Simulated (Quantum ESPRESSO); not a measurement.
# Os: phonon calculation (part 1 of 2)

System: Os (Fm-3m, 1 atom in the cell).
Method: Kohn-Sham DFT of a periodic cell, revPBE, SSSP 1.3 efficiency PBE, no spin polarisation (Quantum ESPRESSO 7.5).

The structure derives from an entry of the Crystallography Open Database.

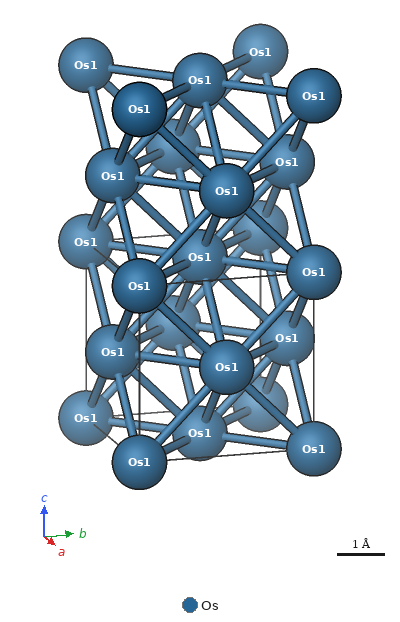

**Figure 1.** The input geometry (ball-and-stick view of the cell 4 times as large as that of the calculation, set on its symmetry axes, repeated 1 × 1 × 2, seen slightly off an axis; atoms are numbered from 1 in the order of the input). Near neighbours in the crystal (not all of them lie inside the picture): Os has 12 Os at 2.75 Å.

The input
```
&CONTROL
  calculation = 'scf'
  prefix = 'pwscf'
  outdir = './tmp'
  pseudo_dir = './pseudo'
  tprnfor = .true.
  tstress = .true.
  disk_io = 'low'
/
&SYSTEM
  ibrav = 0
  nat = 1
  ntyp = 1
  ecutwfc = 55
  ecutrho = 440
  nbnd = 14
  input_dft = 'revpbe'
  occupations = 'smearing'
  smearing = 'mv'
  degauss = 0.01999163
/
&ELECTRONS
  conv_thr = 2d-10
  electron_maxstep = 120
  mixing_beta = 0.5
/
ATOMIC_SPECIES
Os   190.2300 Os_pbe_v1.2.uspp.F.UPF
CELL_PARAMETERS angstrom
   0.0000000000    1.9450000000    1.9450000000
   1.9450000000    0.0000000000    1.9450000000
   1.9450000000    1.9450000000    0.0000000000
ATOMIC_POSITIONS crystal
Os     0.0000000000    0.0000000000    0.0000000000
K_POINTS automatic
12 12 12 0 0 0
```

File scf2.in
```
&CONTROL
  calculation = 'scf'
  prefix = 'pwscf'
  outdir = './tmp'
  pseudo_dir = './pseudo'
  tprnfor = .true.
  tstress = .true.
  disk_io = 'low'
/
&SYSTEM
  ibrav = 0
  nat = 1
  ntyp = 1
  ecutwfc = 55
  ecutrho = 440
  nbnd = 14
  input_dft = 'revpbe'
  occupations = 'smearing'
  smearing = 'mv'
  degauss = 0.01999163
/
&ELECTRONS
  conv_thr = 1d-13
  electron_maxstep = 120
  mixing_beta = 0.5
  startingpot = 'file'
  startingwfc = 'file'
/
ATOMIC_SPECIES
Os   190.2300 Os_pbe_v1.2.uspp.F.UPF
CELL_PARAMETERS angstrom
   0.0000000000    1.9450000000    1.9450000000
   1.9450000000    0.0000000000    1.9450000000
   1.9450000000    1.9450000000    0.0000000000
ATOMIC_POSITIONS crystal
Os     0.0000000000    0.0000000000    0.0000000000
K_POINTS automatic
12 12 12 0 0 0
```

File ph.in
```
phonons of Os
&INPUTPH
  prefix = 'pwscf'
  outdir = './tmp'
  tr2_ph = 1d-16
  fildyn = 'dyn'
  niter_ph = 60
  alpha_mix(1) = 0.4
/
0.0000000000 0.7071067812 0.0000000000
```

Run on 1 thread of Arm Neoverse V2, 24 GiB of memory available, shared host.

Launched with:
```bash
OMP_NUM_THREADS=1 pw.x -in pw.in > pw.out
OMP_NUM_THREADS=1 pw.x -in scf2.in > scf2.out
OMP_NUM_THREADS=1 ph.x -in ph.in > ph.out
```

What the program printed
```
This program is part of the open-source Quantum ESPRESSO suite
     for quantum simulation of materials; please cite
         "P. Giannozzi et al., J. Phys.:Condens. Matter 21 395502 (2009);
         "P. Giannozzi et al., J. Phys.:Condens. Matter 29 465901 (2017);
         "P. Giannozzi et al., J. Chem. Phys. 152 154105 (2020);
          URL
     in publications or presentations arising from this work. More details at

     IMPORTANT: XC functional enforced from input :
     Exchange-correlation= REVPBE
                           (   1   4   4   4   0   0   0)
     Any further DFT definition will be discarded
     Please, verify this is what you really want

     Message from routine setup:
     using ibrav=0 with symmetry is DISCOURAGED, use correct ibrav instead

     G-vector sticks info
     --------------------
     sticks:   dense  smooth     PW     G-vecs:    dense   smooth      PW
     Sum         823     421    139                15473     5577    1037

     Using Slab Decomposition

     bravais-lattice index     =            0
     lattice parameter (alat)  =       5.1980  a.u.
     unit-cell volume          =      99.3083 (a.u.)^3
     number of atoms/cell      =            1
     number of atomic types    =            1
     number of electrons       =        16.00
     number of Kohn-Sham states=           14
     kinetic-energy cutoff     =      55.0000  Ry
     charge density cutoff     =     440.0000  Ry
     scf convergence threshold =      2.0E-10
     mixing beta               =       0.5000
     number of iterations used =            8  plain     mixing
     Exchange-correlation= REVPBE
                           (   1   4   4   4   0   0   0)

     celldm(1)=   5.197966  celldm(2)=   0.000000  celldm(3)=   0.000000
     celldm(4)=   0.000000  celldm(5)=   0.000000  celldm(6)=   0.000000

     crystal axes: (cart. coord. in units of alat)
               a(1) = (   0.000000   0.707107   0.707107 )
               a(2) = (   0.707107   0.000000   0.707107 )
               a(3) = (   0.707107   0.707107   0.000000 )

     reciprocal axes: (cart. coord. in units 2 pi/alat)
               b(1) = ( -0.707107  0.707107  0.707107 )
               b(2) = (  0.707107 -0.707107  0.707107 )
               b(3) = (  0.707107  0.707107 -0.707107 )

     PseudoPot. # 1 for Os read from file:
     Os_pbe_v1.2.uspp.F.UPF
     Pseudo is Ultrasoft + core correction, Zval = 16.0
     Generated by new atomic code, or converted to UPF format
     Using radial grid of  983 points,  8 beta functions with:
                l(1) =   0
                l(2) =   0
                l(3) =   1
                l(4) =   1
                l(5) =   2
                l(6) =   2
                l(7) =   3
                l(8) =   3
     Q(r) pseudized with  8 coefficients,  rinner =    1.150   1.150   1.150
                                                       1.150   1.150   1.150
                                                       1.150

     atomic species   valence    mass     pseudopotential
     Os               16.00   190.23000     Os( 1.00)

     48 Sym. Ops., with inversion, found

   Cartesian axes

     site n.     atom                  positions (alat units)
         1        Os     tau(   1) = (   0.0000000   0.0000000   0.0000000  )

     number of k points=    72  Marzari-Vanderbilt smearing, width (Ry)=  0.0200
                       cart. coord. in units 2pi/alat
        k(    1) = (   0.0000000   0.0000000   0.0000000), wk =   0.0011574
        k(    2) = (   0.0589256   0.0589256  -0.0589256), wk =   0.0092593
        k(    3) = (   0.1178511   0.1178511  -0.1178511), wk =   0.0092593
        k(    4) = (   0.1767767   0.1767767  -0.1767767), wk =   0.0092593
        k(    5) = (   0.2357023   0.2357023  -0.2357023), wk =   0.0092593
        k(    6) = (   0.2946278   0.2946278  -0.2946278), wk =   0.0092593
        k(    7) = (  -0.3535534  -0.3535534   0.3535534), wk =   0.0046296
        k(    8) = (   0.1178511   0.0000000  -0.0000000), wk =   0.0069444
        k(    9) = (   0.1767767   0.0589256  -0.0589256), wk =   0.0277778
        k(   10) = (   0.2357023   0.1178511  -0.1178511), wk =   0.0277778
        k(   11) = (   0.2946278   0.1767767  -0.1767767), wk =   0.0277778
        k(   12) = (   0.3535534   0.2357023  -0.2357023), wk =   0.0277778
        k(   13) = (  -0.2946278  -0.4124790   0.4124790), wk =   0.0277778
        k(   14) = (  -0.2357023  -0.3535534   0.3535534), wk =   0.0277778
        k(   15) = (  -0.1767767  -0.2946278   0.2946278), wk =   0.0277778
        k(   16) = (  -0.1178511  -0.2357023   0.2357023), wk =   0.0277778
        k(   17) = (  -0.0589256  -0.1767767   0.1767767), wk =   0.0277778
        k(   18) = (  -0.0000000  -0.1178511   0.1178511), wk =   0.0138889
        k(   19) = (   0.2357023   0.0000000  -0.0000000), wk =   0.0069444
        k(   20) = (   0.2946278   0.0589256  -0.0589256), wk =   0.0277778
        k(   21) = (   0.3535534   0.1178511  -0.1178511), wk =   0.0277778
        k(   22) = (   0.4124790   0.1767767  -0.1767767), wk =   0.0277778
        k(   23) = (  -0.2357023  -0.4714045   0.4714045), wk =   0.0277778
        k(   24) = (  -0.1767767  -0.4124790   0.4124790), wk =   0.0277778
        k(   25) = (  -0.1178511  -0.3535534   0.3535534), wk =   0.0277778
        k(   26) = (  -0.0589256  -0.2946278   0.2946278), wk =   0.0277778
        k(   27) = (   0.0000000  -0.2357023   0.2357023), wk =   0.0138889
        k(   28) = (   0.3535534   0.0000000   0.0000000), wk =   0.0069444
        k(   29) = (   0.4124790   0.0589256  -0.0589256), wk =   0.0277778
        k(   30) = (   0.4714045   0.1178511  -0.1178511), wk =   0.0277778
        k(   31) = (  -0.1767767  -0.5303301   0.5303301), wk =   0.0277778
        k(   32) = (  -0.1178511  -0.4714045   0.4714045), wk =   0.0277778
        k(   33) = (  -0.0589256  -0.4124790   0.4124790), wk =   0.0277778
        k(   34) = (   0.0000000  -0.3535534   0.3535534), wk =   0.0138889
        k(   35) = (   0.4714045   0.0000000  -0.0000000), wk =   0.0069444
        k(   36) = (   0.5303301   0.0589256  -0.0589256), wk =   0.0277778
        k(   37) = (  -0.1178511  -0.5892557   0.5892557), wk =   0.0277778
        k(   38) = (  -0.0589256  -0.5303301   0.5303301), wk =   0.0277778
        k(   39) = (  -0.0000000  -0.4714045   0.4714045), wk =   0.0138889
        k(   40) = (   0.5892557   0.0000000  -0.0000000), wk =   0.0069444
        k(   41) = (  -0.0589256  -0.6481812   0.6481812), wk =   0.0277778
        k(   42) = (   0.0000000  -0.5892557   0.5892557), wk =   0.0138889
        k(   43) = (  -0.7071068   0.0000000   0.0000000), wk =   0.0034722
        k(   44) = (   0.2357023   0.1178511   0.0000000), wk =   0.0277778
        k(   45) = (   0.2946278   0.1767767  -0.0589256), wk =   0.0555556
        k(   46) = (   0.3535534   0.2357023  -0.1178511), wk =   0.0555556
        k(   47) = (  -0.2946278  -0.4124790   0.5303301), wk =   0.0555556
        k(   48) = (  -0.2357023  -0.3535534   0.4714045), wk =   0.0277778
        k(   49) = (   0.3535534   0.1178511   0.0000000), wk =   0.0277778
        k(   50) = (   0.4124790   0.1767767  -0.0589256), wk =   0.0555556
        k(   51) = (  -0.2357023  -0.4714045   0.5892557), wk =   0.0555556
        k(   52) = (  -0.1767767  -0.4124790   0.5303301), wk =   0.0555556
        k(   53) = (  -0.1178511  -0.3535534   0.4714045), wk =   0.0555556
        k(   54) = (  -0.0589256  -0.2946278   0.4124790), wk =   0.0555556
        k(   55) = (   0.0000000  -0.2357023   0.3535534), wk =   0.0277778
        k(   56) = (   0.4714045   0.1178511  -0.0000000), wk =   0.0277778
        k(   57) = (  -0.1767767  -0.5303301   0.6481812), wk =   0.0555556
        k(   58) = (  -0.1178511  -0.4714045   0.5892557), wk =   0.0555556
        k(   59) = (  -0.0589256  -0.4124790   0.5303301), wk =   0.0555556
        k(   60) = (  -0.0000000  -0.3535534   0.4714045), wk =   0.0277778
        k(   61) = (  -0.1178511  -0.5892557   0.7071068), wk =   0.0277778
        k(   62) = (  -0.0589256  -0.5303301   0.6481812), wk =   0.0555556
        k(   63) = (  -0.0000000  -0.4714045   0.5892557), wk =   0.0277778
        k(   64) = (  -0.7071068   0.1178511  -0.0000000), wk =   0.0138889
        k(   65) = (  -0.2357023  -0.4714045   0.7071068), wk =   0.0277778
        k(   66) = (  -0.1767767  -0.4124790   0.6481812), wk =   0.0555556
        k(   67) = (  -0.1178511  -0.3535534   0.5892557), wk =   0.0277778
        k(   68) = (  -0.1178511  -0.4714045   0.7071068), wk =   0.0277778
        k(   69) = (  -0.0589256  -0.4124790   0.6481812), wk =   0.0555556
        k(   70) = (   0.0000000  -0.3535534   0.5892557), wk =   0.0277778
        k(   71) = (  -0.7071068   0.2357023   0.0000000), wk =   0.0138889
        k(   72) = (  -0.7071068   0.3535534   0.0000000), wk =   0.0069444

     Dense  grid:    15473 G-vectors     FFT dimensions: (  36,  36,  36)

     Smooth grid:     5577 G-vectors     FFT dimensions: (  25,  25,  25)

     Initial potential from superposition of free atoms

     starting charge      15.5000, renormalised to      16.0000

     negative rho (up, down):  1.288E-01 0.000E+00
     Starting wfcs are   13 randomized atomic wfcs +    1 random wfcs

     Self-consistent Calculation

     iteration #  1     ecut=    55.00 Ry     beta= 0.50
     Davidson diagonalization with overlap
     ethr =  1.00E-02,  avg # of iterations =  3.8

     negative rho (up, down):  1.299E-01 0.000E+00

     total energy              =    -198.56173594 Ry
     estimated scf accuracy    <       0.20386728 Ry

     iteration #  2     ecut=    55.00 Ry     beta= 0.50
     Davidson diagonalization with overlap
     ethr =  1.27E-03,  avg # of iterations =  2.0

     negative rho (up, down):  1.275E-01 0.000E+00

     total energy              =    -198.59967805 Ry
     estimated scf accuracy    <       0.00063080 Ry

     iteration #  3     ecut=    55.00 Ry     beta= 0.50
     Davidson diagonalization with overlap
     ethr =  3.94E-06,  avg # of iterations =  3.0

     negative rho (up, down):  1.264E-01 0.000E+00

     total energy              =    -198.60000231 Ry
     estimated scf accuracy    <       0.00008874 Ry

     iteration #  4     ecut=    55.00 Ry     beta= 0.50
     Davidson diagonalization with overlap
     ethr =  5.55E-07,  avg # of iterations =  1.7

     negative rho (up, down):  1.263E-01 0.000E+00

     total energy              =    -198.60001100 Ry
     estimated scf accuracy    <       0.00000750 Ry

     iteration #  5     ecut=    55.00 Ry     beta= 0.50
     Davidson diagonalization with overlap
     ethr =  4.69E-08,  avg # of iterations =  2.0

     negative rho (up, down):  1.264E-01 0.000E+00

     total energy              =    -198.60001253 Ry
     estimated scf accuracy    <       0.00000003 Ry

     iteration #  6     ecut=    55.00 Ry     beta= 0.50
     Davidson diagonalization with overlap
     ethr =  1.97E-10,  avg # of iterations =  4.1

     negative rho (up, down):  1.264E-01 0.000E+00

     total energy              =    -198.60001260 Ry
     estimated scf accuracy    <       0.00000002 Ry

     iteration #  7     ecut=    55.00 Ry     beta= 0.50
     Davidson diagonalization with overlap
     ethr =  1.02E-10,  avg # of iterations =  2.0

     negative rho (up, down):  1.264E-01 0.000E+00

     End of self-consistent calculation

          k = 0.0000 0.0000 0.0000 (   701 PWs)   bands (ev):

   -61.7802 -20.6595 -20.6595 -20.6595  14.3854  22.0092  22.0092  22.0092
    24.8411  24.8411  38.1731  43.6400  43.6400  43.6400

          k = 0.0589 0.0589-0.0589 (   685 PWs)   bands (ev):

   -61.7749 -20.7228 -20.6680 -20.6680  14.6927  21.8284  22.1427  22.1427
    24.7477  24.7477  38.7274  42.3992  44.1735  44.1735

          k = 0.1179 0.1179-0.1179 (   673 PWs)   bands (ev):

   -61.7604 -20.8934 -20.6911 -20.6911  15.5351  21.4565  22.4121  22.4121
    24.6508  24.6508  39.8073  40.6725  45.6766  45.6766

          k = 0.1768 0.1768-0.1768 (   679 PWs)   bands (ev):

   -61.7408 -21.1215 -20.7226 -20.7226  16.6085  21.3467  22.4522  22.4522
    25.0013  25.0013  38.2651  41.2669  47.8646  47.8646

          k = 0.2357 0.2357-0.2357 (   685 PWs)   bands (ev):

   -61.7210 -21.3441 -20.7538 -20.7538  17.3314  22.1002  22.2085  22.2085
    25.8450  25.8450  36.3851  39.9124  46.8700  46.8700

          k = 0.2946 0.2946-0.2946 (   682 PWs)   bands (ev):

   -61.7065 -21.5038 -20.7765 -20.7765  17.5146  21.9609  21.9609  23.6208
    26.7079  26.7079  34.3141  38.3439  44.6712  44.6712

          k =-0.3536-0.3536 0.3536 (   700 PWs)   bands (ev):

   -61.7013 -21.5617 -20.7848 -20.7848  17.5210  21.8649  21.8649  24.5340
    27.0792  27.0792  33.1715  37.8428  43.8500  43.8500

          k = 0.1179 0.0000-0.0000 (   681 PWs)   bands (ev):

   -61.7731 -20.7211 -20.6822 -20.6822  14.7961  21.6712  22.2472  22.2472
    24.4442  24.9677  38.9237  42.8252  43.8737  43.8737

          k = 0.1768 0.0589-0.0589 (   681 PWs)   bands (ev):

   -61.7618 -20.8480 -20.7102 -20.6983  15.4676  21.2960  22.5183  22.5441
    24.1043  25.0667  40.0440  41.3264  44.5376  45.1361

          k = 0.2357 0.1179-0.1179 (   681 PWs)   bands (ev):

   -61.7438 -21.0526 -20.7444 -20.7252  16.5085  21.0150  22.5010  22.7143
    24.3397  25.3831  39.2859  41.5084  45.7824  46.5156

          k = 0.2946 0.1768-0.1768 (   679 PWs)   bands (ev):

   -61.7241 -21.2717 -20.7755 -20.7615  17.4186  21.3416  22.1090  22.5639
    25.3565  26.1017  37.3250  40.7819  45.7547  46.6930

          k = 0.3536 0.2357-0.2357 (   687 PWs)   bands (ev):

   -61.7079 -21.4474 -20.7973 -20.7954  17.7493  21.7436  22.2949  22.5496
    26.6956  26.8507  35.0096  39.1586  44.2178  45.4480
```

The revPBE phonon run behind this needed 2.7 min of wall time on one thread of Arm Neoverse V2. The machine was shared, so the time is rough.
